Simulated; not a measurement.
# CuCl: one crystal, several gaps

Nantokite (CuCl) (space group F4̄3m, No. 216); a = 5.406 Å. Every run used the same cell, in the unnamed code. The cell is the measured one.

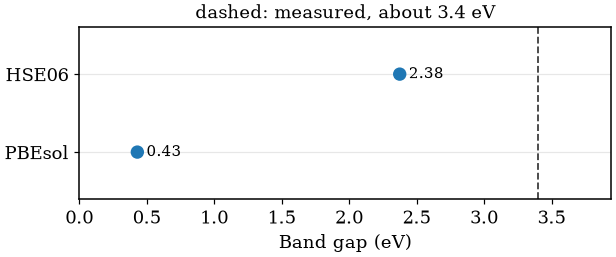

PBEsol gives the smallest gap, 0.43 eV, and HSE06 the largest, 2.38 eV. Beside the measured gap of about 3.4 eV, PBEsol lies 87 % too low and HSE06 30 % too low. Both place the band edges at Γ, so the gap is direct.

Unless a measurement is named, the values are calculated.

Measured cost of this study's runs, whether or not they are used above (unnamed code, CuCl, 2 atoms, cutoff 420 eV), all on 3 threads of Intel Xeon at 2.80GHz (Skylake/Cascade Lake), shared host:

| run | level | k-mesh | dense mesh | wall time |
| --- | --- | --- | --- | --- |
| SCF | PBEsol, spin-polarised | 6×6×6 | – | 3.4 s |
| SCF | PBEsol | 12×12×12 | – | 3.1 s |
| SCF, dense-mesh levels and bands, from a saved state | PBEsol | 12×12×12 | 16×16×16 | 6.3 s |
| SCF and states at listed k-points, from a saved state | PBEsol | 12×12×12 | – | 5.5 s |
